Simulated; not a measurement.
## Molecular dynamics, with input and output: C2H4GaNS

The run: molecular dynamics of C2H4GaNS, SMILES SC1N=[C]1[GaH2]. Method and program: RKS r2SCAN-d3bj/6-31G*.

The geometry comes from this level: PBE0-D4/def2-TZVP. Figures and captions count atoms from 1; the log counts them from 0 in places.

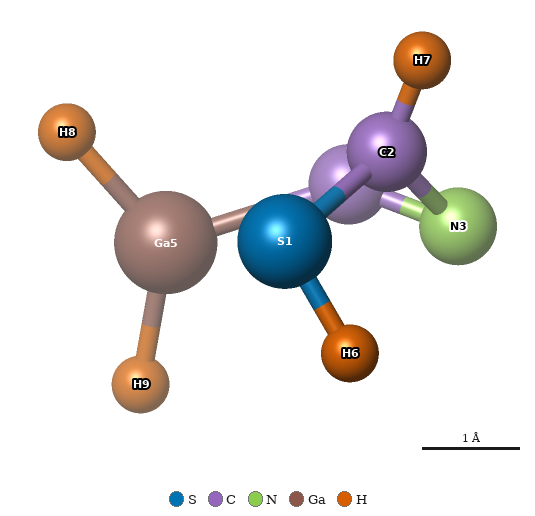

Fig. 1: The starting structure (ball-and-stick view, seen at a tilt; atoms are numbered from 1 in the order of the input). Sticks mark near contacts.

### The input
```yaml
crystal:
  periodic: [false, false, false]
  atoms:
    - {symbol: S, position_ang: [-1.219686, 1.071892, 0.108069]}
    - {symbol: C, position_ang: [0.578239, 1.129421, 0.311250]}
    - {symbol: N, position_ang: [1.172647, 0.264785, 1.365838]}
    - {symbol: C, position_ang: [1.083861, -0.237275, 0.209880]}
    - {symbol: Ga, position_ang: [-0.154044, -1.381729, -0.858848]}
    - {symbol: H, position_ang: [-1.532536, 0.734438, 1.374804]}
    - {symbol: H, position_ang: [1.067810, 2.037296, -0.013599]}
    - {symbol: H, position_ang: [-0.149052, -1.053832, -2.381093]}
    - {symbol: H, position_ang: [-0.847249, -2.564996, -0.116302]}
basis:
  gaussian: {orbitals: "6-31G*"}
hamiltonian: {xc: {name: r2SCAN}, dispersion: d3bj}
md: {timestep: 2 fs, n_steps: 30, ensemble: nve, temperature: 1000, initial_velocities: maxwell_boltzmann, seed: 48}
```

Run on 4 threads of Intel Xeon, 15 GiB of memory available, shared host.

Launched with:
```bash
dft run in.yaml --threads 4 --pin off --events-out ev --progress --plain --max-ram 10444MiB
```

### Log
```
Warning: the engine holds no damping parameters fitted to this dispersion correction and functional, so the run takes those fitted to r2scan beside the three-body term, which d3bj leaves out (hamiltonian.dispersion, under Limitations)
Functional definition: r2SCAN
  name "r2SCAN"
  cite "Furness, Kaplan, Ning, Perdew & Sun, J. Phys. Chem. Lett. 11, 8208 (2020) doi:10.1021/acs.jpclett.0c02405"
  cite "Furness, Kaplan, Ning, Perdew & Sun, J. Phys. Chem. Lett. 11, 9248 (2020) doi:10.1021/acs.jpclett.0c03077"
  parent r2scan
  parameter k0 = 0.174
  parameter k1 = 0.065
  parameter a1 = 4.9479
  exchange = r2scan_x(k0 = k0, k1 = k1, a1 = a1)
  correlation = r2scan_c
1284 factors; their error is unknown
mean field evaluation 1: about -66823.5156 eV, gradient 4.7e1 eV
mean field evaluation 2: about -66793.1309 eV, gradient 1.1e2 eV
mean field evaluation 4: about -66827.7822 eV, gradient 1.6e1 eV
mean field evaluation 8: about -66828.3307 eV, gradient 9.9e-2 eV
mean field evaluation 16: about -66828.2566 eV, gradient 2.7e-4 eV
mean field -66828.25659163 eV, -2455.8931319233 hartree, gradient 2.3e-5 eV, S^2 0.000000; 0 other end points of the search recorded, 0 dependent functions left out
the calculation of the forces begins
reference -66828.25660560 eV, -2455.8931324367 hartree; 35, 35 occupied and 72, 72 virtual orbitals, 1284 factors
md step     0: t =     0.00 fs  T =  1000.0 K  F+E_penalty+E_count = -66828.32141370 eV  E_kin = 0.904820 eV  conserved = -66827.41659371 eV  (31 SCF iters)
these checks for a lower state are left out or cut short: starts, cluster_reference, orbital_swaps, neighbouring_geometries, increment
1284 factors; their error is unknown
mean field -66828.14705121 eV, -2455.8891063869 hartree, gradient 2.5e-5 eV, S^2 0.000000; 0 other end points of the search recorded, 0 dependent functions left out
the calculation of the forces begins
reference -66828.14706520 eV, -2455.8891069011 hartree; 35, 35 occupied and 72, 72 virtual orbitals, 1284 factors
md step     1: t =     2.00 fs  T =   892.8 K  F+E_penalty+E_count = -66828.21177673 eV  E_kin = 0.807812 eV  conserved = -66827.40396506 eV  (32 SCF iters, 3 dispersion substeps)
[... from here on the SCF iterations and repeated set-up lines of each step are left out, up to the last step ...]
md step     2: t =     4.00 fs  T =   702.6 K  F+E_penalty+E_count = -66828.03239946 eV  E_kin = 0.635721 eV  conserved = -66827.39667805 eV  (32 SCF iters, 3 dispersion substeps)
md step     3: t =     6.00 fs  T =   548.2 K  F+E_penalty+E_count = -66827.89563494 eV  E_kin = 0.496045 eV  conserved = -66827.39959027 eV  (34 SCF iters, 3 dispersion substeps)
md step     4: t =     8.00 fs  T =   450.0 K  F+E_penalty+E_count = -66827.80005522 eV  E_kin = 0.407143 eV  conserved = -66827.39291223 eV  (34 SCF iters, 3 dispersion substeps)
md step     5: t =    10.00 fs  T =   404.0 K  F+E_penalty+E_count = -66827.77478545 eV  E_kin = 0.365546 eV  conserved = -66827.40923966 eV  (33 SCF iters, 3 dispersion substeps)
md step     6: t =    12.00 fs  T =   288.0 K  F+E_penalty+E_count = -66827.65318202 eV  E_kin = 0.260589 eV  conserved = -66827.39259266 eV  (33 SCF iters, 3 dispersion substeps)
md step     7: t =    14.00 fs  T =   262.7 K  F+E_penalty+E_count = -66827.63269620 eV  E_kin = 0.237726 eV  conserved = -66827.39496993 eV  (34 SCF iters, 3 dispersion substeps)
md step     8: t =    16.00 fs  T =   319.4 K  F+E_penalty+E_count = -66827.69103320 eV  E_kin = 0.289019 eV  conserved = -66827.40201450 eV  (34 SCF iters, 3 dispersion substeps)
md step     9: t =    18.00 fs  T =   386.6 K  F+E_penalty+E_count = -66827.74784020 eV  E_kin = 0.349775 eV  conserved = -66827.39806506 eV  (33 SCF iters, 3 dispersion substeps)
md step    10: t =    20.00 fs  T =   452.7 K  F+E_penalty+E_count = -66827.81374235 eV  E_kin = 0.409624 eV  conserved = -66827.40411809 eV  (34 SCF iters, 3 dispersion substeps)
md step    11: t =    22.00 fs  T =   480.1 K  F+E_penalty+E_count = -66827.82842644 eV  E_kin = 0.434405 eV  conserved = -66827.39402116 eV  (33 SCF iters, 3 dispersion substeps)
md step    12: t =    24.00 fs  T =   561.7 K  F+E_penalty+E_count = -66827.91187800 eV  E_kin = 0.508222 eV  conserved = -66827.40365560 eV  (33 SCF iters, 3 dispersion substeps)
md step    13: t =    26.00 fs  T =   586.6 K  F+E_penalty+E_count = -66827.93676575 eV  E_kin = 0.530806 eV  conserved = -66827.40595926 eV  (34 SCF iters, 3 dispersion substeps)
md step    14: t =    28.00 fs  T =   538.3 K  F+E_penalty+E_count = -66827.88453264 eV  E_kin = 0.487092 eV  conserved = -66827.39744094 eV  (34 SCF iters, 3 dispersion substeps)
md step    15: t =    30.00 fs  T =   505.0 K  F+E_penalty+E_count = -66827.85596449 eV  E_kin = 0.456889 eV  conserved = -66827.39907520 eV  (34 SCF iters, 3 dispersion substeps)
md step    16: t =    32.00 fs  T =   484.6 K  F+E_penalty+E_count = -66827.83453452 eV  E_kin = 0.438500 eV  conserved = -66827.39603458 eV  (33 SCF iters, 3 dispersion substeps)
md step    17: t =    34.00 fs  T =   493.6 K  F+E_penalty+E_count = -66827.85039925 eV  E_kin = 0.446583 eV  conserved = -66827.40381634 eV  (33 SCF iters, 3 dispersion substeps)
md step    18: t =    36.00 fs  T =   454.4 K  F+E_penalty+E_count = -66827.80735970 eV  E_kin = 0.411116 eV  conserved = -66827.39624420 eV  (56 SCF iters, 3 dispersion substeps)
md step    19: t =    38.00 fs  T =   438.1 K  F+E_penalty+E_count = -66827.79351531 eV  E_kin = 0.396397 eV  conserved = -66827.39711804 eV  (34 SCF iters, 3 dispersion substeps)
md step    20: t =    40.00 fs  T =   453.4 K  F+E_penalty+E_count = -66827.81058209 eV  E_kin = 0.410247 eV  conserved = -66827.40033496 eV  (35 SCF iters, 3 dispersion substeps)
md step    21: t =    42.00 fs  T =   461.7 K  F+E_penalty+E_count = -66827.81615916 eV  E_kin = 0.417720 eV  conserved = -66827.39843881 eV  (34 SCF iters, 3 dispersion substeps)
md step    22: t =    44.00 fs  T =   464.4 K  F+E_penalty+E_count = -66827.82673124 eV  E_kin = 0.420191 eV  conserved = -66827.40654029 eV  (35 SCF iters, 3 dispersion substeps)
md step    23: t =    46.00 fs  T =   397.8 K  F+E_penalty+E_count = -66827.75058692 eV  E_kin = 0.359979 eV  conserved = -66827.39060804 eV  (35 SCF iters, 3 dispersion substeps)
md step    24: t =    48.00 fs  T =   423.5 K  F+E_penalty+E_count = -66827.78033997 eV  E_kin = 0.383146 eV  conserved = -66827.39719354 eV  (34 SCF iters, 3 dispersion substeps)
md step    25: t =    50.00 fs  T =   508.3 K  F+E_penalty+E_count = -66827.86356431 eV  E_kin = 0.459947 eV  conserved = -66827.40361744 eV  (34 SCF iters, 3 dispersion substeps)
md step    26: t =    52.00 fs  T =   547.8 K  F+E_penalty+E_count = -66827.89453941 eV  E_kin = 0.495668 eV  conserved = -66827.39887097 eV  (34 SCF iters, 3 dispersion substeps)
md step    27: t =    54.00 fs  T =   581.8 K  F+E_penalty+E_count = -66827.92891190 eV  E_kin = 0.526454 eV  conserved = -66827.40245815 eV  (34 SCF iters, 3 dispersion substeps)
md step    28: t =    56.00 fs  T =   614.0 K  F+E_penalty+E_count = -66827.94603021 eV  E_kin = 0.555554 eV  conserved = -66827.39047591 eV  (32 SCF iters, 3 dispersion substeps)
md step    29: t =    58.00 fs  T =   716.2 K  F+E_penalty+E_count = -66828.05420070 eV  E_kin = 0.648072 eV  conserved = -66827.40612864 eV  (33 SCF iters, 3 dispersion substeps)
these checks for a lower state are left out or cut short: starts, cluster_reference, orbital_swaps, neighbouring_geometries, increment
1284 factors; their error is unknown
mean field evaluation 256: about -66828.0261 eV, gradient 4.8e-3 eV
mean field -66828.02610274 eV, -2455.8846616128 hartree, gradient 9.0e-6 eV, S^2 0.000000; 0 other end points of the search recorded, 0 dependent functions left out
the calculation of the forces begins
reference -66828.02611690 eV, -2455.8846621329 hartree; 35, 35 occupied and 72, 72 virtual orbitals, 1284 factors
1284 factors; their error is unknown
mean field -66828.02610274 eV, -2455.8846616128 hartree, gradient 2.7e-5 eV, S^2 0.000000; 1 other end points of the search recorded, 0 dependent functions left out
the calculation of the forces begins
reference -66828.02611690 eV, -2455.8846621329 hartree; 35, 35 occupied and 72, 72 virtual orbitals, 1284 factors
md step    30: t =    60.00 fs  T =   757.7 K  F+E_penalty+E_count = -66828.09204084 eV  E_kin = 0.685618 eV  conserved = -66827.40642333 eV  (53 SCF iters, 3 dispersion substeps)
```

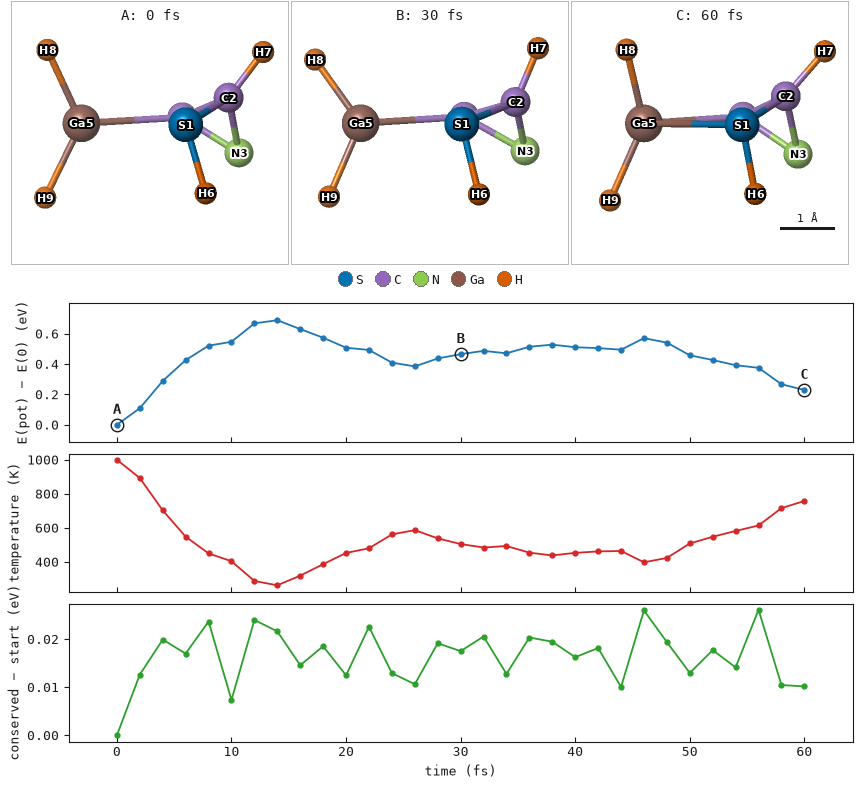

Fig. 2: Frames of the molecular dynamics (ball-and-stick, seen at a tilt) above the curves, on which the letters mark them. The trajectory kept here has 31 frames over 60 fs. The temperature starts at 1000 K, ranges from 263 to 1000 K and averages 519 K over the second half. The potential energy ends 0.229 eV above its first value. The conserved quantity stays within 0.026 eV. After an unweighted best fit of the last frame on the first, the root-mean-square displacement is 0.18 Å, and H8 has moved furthest (0.38 Å).

```
Total energy: -66828.09205499 eV, -2455.8870853131 hartree
Atom 0 at    -1.243210     1.020040     0.063327 Å, force     0.566130    -0.011469    -0.021848 eV/Å
Atom 1 at     0.605324     1.076894     0.258673 Å, force     1.018429     0.714232    -0.015143 eV/Å
Atom 2 at     1.155327     0.235793     1.373344 Å, force     0.072794     0.397976     0.794566 eV/Å
Atom 3 at     1.197128    -0.286645     0.218605 Å, force    -0.741285    -0.230627    -0.900577 eV/Å
Atom 4 at    -0.164280    -1.337602    -0.834918 Å, force    -0.126819     0.082367     0.405201 eV/Å
Atom 5 at    -1.451831     0.495118     1.281833 Å, force    -0.134698     0.102586     0.361119 eV/Å
Atom 6 at     1.164213     2.017603    -0.001772 Å, force    -0.987463    -0.864405     0.182296 eV/Å
Atom 7 at    -0.271612    -0.643085    -2.204902 Å, force     0.110192    -0.400432    -0.433271 eV/Å
Atom 8 at    -0.877276    -2.502777    -0.025316 Å, force     0.222719     0.209771    -0.372344 eV/Å
Dipole moment:    -0.175358    -0.036151    -0.205654 e Å
```

### Trajectory as extended XYZ (Å, eV, eV/Å), 11 of the 31 frames kept, from step=0 to step=30
```
9
Properties=species:S:1:pos:R:3:forces:R:3 step=0 time_fs=0.0 energy=-66828.32141 temperature=1000.0
S    -1.2197    1.0719    0.1081   -0.4717   0.0923  -0.1968
C     0.5782    1.1294    0.3113    0.1750   0.1588  -0.2298
N     1.1726    0.2648    1.3658    0.1965   0.1997   1.2614
C     1.0839   -0.2373    0.2099    0.0293  -0.6189  -1.0215
Ga   -0.1540   -1.3817   -0.8588    0.0494   0.0432   0.0042
H    -1.5325    0.7344    1.3748   -0.0535  -0.0391   0.1822
H     1.0678    2.0373   -0.0136    0.0634   0.1456  -0.0400
H    -0.1491   -1.0538   -2.3811    0.0064   0.0036   0.0331
H    -0.8472   -2.5650   -0.1163    0.0053   0.0147   0.0072
9
Properties=species:S:1:pos:R:3:forces:R:3 step=3 time_fs=6.0 energy=-66827.89563 temperature=548.2
S    -1.2002    1.0549    0.0988   -1.9119   0.2710   0.0121
C     0.5253    1.1701    0.3069    1.7911  -1.7795   1.0721
N     1.2562    0.2711    1.3961   -1.1424  -0.4820  -1.4649
C     1.0156   -0.2443    0.2377    1.2264   1.4245   0.8775
Ga   -0.1525   -1.3833   -0.8683   -1.1863  -0.1877   0.0918
H    -1.6591    0.6637    1.3317    0.2934   0.2194  -0.1655
H     1.0735    2.0663    0.1107    0.0363   0.5317  -0.4765
H    -0.2487   -1.0807   -2.4653    0.2113  -0.3120   0.9245
H    -1.0695   -2.3367    0.1307    0.6822   0.3144  -0.8711
9
Properties=species:S:1:pos:R:3:forces:R:3 step=6 time_fs=12.0 energy=-66827.65318 temperature=288.0
S    -1.1998    1.0413    0.0886   -1.8539   0.6349  -0.5156
C     0.5245    1.1746    0.3283    2.1378   0.5095   0.8245
N     1.3140    0.2688    1.3992   -1.1639   0.2419  -0.0728
C     0.9808   -0.2190    0.2805    1.6342   0.0368  -1.0666
Ga   -0.1560   -1.3854   -0.8764   -0.2906   0.6500   1.7446
H    -1.7081    0.6505    1.2736    0.0839   0.0401   0.4045
H     1.0369    2.1536    0.1154   -0.5626  -1.2783  -0.0786
H    -0.2822   -1.1949   -2.3292    0.2267   0.0421  -1.3695
H    -1.0996   -2.0402    0.1294   -0.2116  -0.8769   0.1295
9
Properties=species:S:1:pos:R:3:forces:R:3 step=9 time_fs=18.0 energy=-66827.74784 temperature=386.6
S    -1.2190    1.0339    0.0748   -0.9935   0.5527   0.4722
C     0.5697    1.1707    0.3767   -0.6184  -0.8886   0.7762
N     1.3444    0.2724    1.4009   -0.7087   0.8184   1.1927
C     0.9912   -0.1928    0.2932    1.2801  -1.4877  -2.4480
Ga   -0.1615   -1.3845   -0.8781   -0.4277   0.7032   0.2489
H    -1.7095    0.6645    1.2985    0.1801   0.0863  -0.2710
H     0.9609    2.0840    0.0361    0.9222   0.9529  -0.5149
H    -0.2295   -1.3181   -2.4763    0.2982  -0.0518   0.6942
H    -1.1700   -2.0033    0.1336    0.0677  -0.6856  -0.1504
9
Properties=species:S:1:pos:R:3:forces:R:3 step=12 time_fs=24.0 energy=-66827.91188 temperature=561.7
S    -1.2485    1.0329    0.0642    0.2560   0.6635   0.1650
C     0.6127    1.1637    0.4359    0.0311   0.2023  -1.3424
N     1.3547    0.2920    1.4231   -1.1725  -0.4840  -1.4225
C     1.0397   -0.2020    0.2478    1.0765   0.1243   1.0412
Ga   -0.1689   -1.3804   -0.8775   -0.7124  -0.0921   0.6686
H    -1.6703    0.6921    1.2879   -0.1635  -0.2048   0.2840
H     1.0420    2.0411   -0.0938   -0.1832  -0.5058   0.6126
H    -0.0847   -1.4476   -2.4731    0.0872   0.1414   0.6473
H    -1.2166   -2.1923    0.0947    0.7809   0.1552  -0.6537
9
Properties=species:S:1:pos:R:3:forces:R:3 step=15 time_fs=30.0 energy=-66827.85596 temperature=505.0
S    -1.2760    1.0383    0.0571    0.8092   0.1441   0.7910
C     0.6504    1.1534    0.4645   -0.1719  -0.0746  -2.4229
N     1.3388    0.3014    1.4172   -0.3862  -1.0438  -0.6470
C     1.1165   -0.2119    0.2247   -0.2143   0.2885   1.4677
Ga   -0.1793   -1.3761   -0.8732    0.6092   0.6261   1.2038
H    -1.6629    0.6701    1.3128    0.0220  -0.0299  -0.3560
H     1.1282    1.9609   -0.1118   -0.5173   0.1720   0.6037
H     0.1040   -1.5332   -2.3254    0.1740   0.2813  -1.1774
H    -1.0472   -2.3664   -0.1197   -0.3246  -0.3637   0.5371
9
Properties=species:S:1:pos:R:3:forces:R:3 step=18 time_fs=36.0 energy=-66827.80736 temperature=454.4
S    -1.2946    1.0457    0.0567    1.3634  -0.1587   0.0155
C     0.6783    1.1350    0.4318   -1.0941  -0.7412  -1.3553
N     1.3129    0.2880    1.3998    0.1965  -0.1388   1.9361
C     1.1879   -0.2162    0.2363   -1.1735  -0.6674  -1.1131
Ga   -0.1871   -1.3695   -0.8642    1.1747  -0.2395  -0.4552
H    -1.6629    0.6216    1.2740   -0.0887  -0.1640   0.2600
H     1.1005    2.0072    0.0068    0.1562   1.1000  -0.2344
H     0.3151   -1.5133   -2.4242   -0.5468   0.5001   0.8058
H    -0.9303   -2.6138   -0.2120    0.0122   0.5096   0.1406
9
Properties=species:S:1:pos:R:3:forces:R:3 step=21 time_fs=42.0 energy=-66827.81616 temperature=461.7
S    -1.2993    1.0508    0.0581    1.1084  -0.8027   0.3146
C     0.6856    1.1139    0.3535   -0.1876   1.2196   0.1589
N     1.2892    0.2696    1.4190   -0.4573   0.1910  -0.4796
C     1.2282   -0.2352    0.2259   -1.0022   0.0865   0.0609
Ga   -0.1891   -1.3637   -0.8566    1.0002  -0.4227   0.1882
H    -1.6767    0.5381    1.2685    0.1802   0.1395  -0.2600
H     1.0185    2.1809    0.1652   -0.2008  -1.5645   0.0281
H     0.3628   -1.3341   -2.3302   -0.4823   0.3089  -0.0162
H    -0.8311   -2.7139   -0.2365    0.0414   0.8445   0.0051
9
Properties=species:S:1:pos:R:3:forces:R:3 step=24 time_fs=48.0 energy=-66827.78034 temperature=423.5
S    -1.2916    1.0481    0.0613    1.0712  -0.6733  -0.4602
C     0.6793    1.1031    0.2813   -0.9721  -1.0534   1.5983
N     1.2557    0.2545    1.4285   -0.5437  -0.1325  -2.1210
C     1.2393   -0.2517    0.2171   -0.7673   0.5586   1.2488
Ga   -0.1860   -1.3592   -0.8482    1.3589   1.1980  -0.0527
H    -1.6441    0.4802    1.2264    0.0877  -0.0180   0.3799
H     0.9539    2.1266    0.2862    0.7052   0.7419  -0.5370
H     0.2573   -1.0384   -2.2651   -0.2770   0.1488  -0.6921
H    -0.7427   -2.5899   -0.2323   -0.6630  -0.7701   0.6360
9
Properties=species:S:1:pos:R:3:forces:R:3 step=27 time_fs=54.0 energy=-66827.92891 temperature=581.8
S    -1.2725    1.0376    0.0616    0.9502  -0.7432   0.2749
C     0.6507    1.0838    0.2521   -0.6261   0.5688   1.2385
N     1.2091    0.2387    1.3949   -0.2965   0.5964   0.7352
C     1.2281   -0.2580    0.2343   -0.6673  -0.9596  -1.4175
Ga   -0.1768   -1.3500   -0.8401    0.6464   0.6119  -0.7143
H    -1.5704    0.4421    1.2590    0.1710   0.3409  -0.1772
H     1.0462    2.0959    0.2292    0.0412  -0.1635  -0.5009
H     0.0481   -0.7259   -2.3609   -0.3664  -0.7715   0.9687
H    -0.8218   -2.6058   -0.0777    0.1475   0.5197  -0.4073
9
Properties=species:S:1:pos:R:3:forces:R:3 step=30 time_fs=60.0 energy=-66828.09204 temperature=757.7
S    -1.2432    1.0200    0.0633    0.5661  -0.0115  -0.0218
C     0.6053    1.0769    0.2587    1.0184   0.7142  -0.0151
N     1.1553    0.2358    1.3733    0.0728   0.3980   0.7946
C     1.1971   -0.2866    0.2186   -0.7413  -0.2306  -0.9006
Ga   -0.1643   -1.3376   -0.8349   -0.1268   0.0824   0.4052
H    -1.4518    0.4951    1.2818   -0.1347   0.1026   0.3611
H     1.1642    2.0176   -0.0018   -0.9875  -0.8644   0.1823
H    -0.2716   -0.6431   -2.2049    0.1102  -0.4004  -0.4333
H    -0.8773   -2.5028   -0.0253    0.2227   0.2098  -0.3723
```

### Results in brief

| quantity | value |
| --- | --- |
| outcome | finished |
| mean temperature over the second half | 519 K |
| trajectory | 30 steps, 60 fs |
| ensemble | nve |
| temperature in the input | 1000 K |
| time step | 2 fs |
| potential energy (last step) | −66828.0921 eV |
| mean-field energy (last step) | −66828.0261 eV |
| dispersion energy (last step) | −0.0659 eV |
| SCF solution under orbital rotations (last step) | stable |
| largest force (length of the vector) (last step) | 1.325 eV/Å |
| dipole moment (last step) | 1.31 D |
| wall time | 36 s (CPU time 2.2 min) |
| peak memory | 0.47 GiB |

The program warns: the dispersion correction has no parameters fitted for this combination and takes those fitted for r2SCAN with other terms. So short a trajectory is not equilibrated.
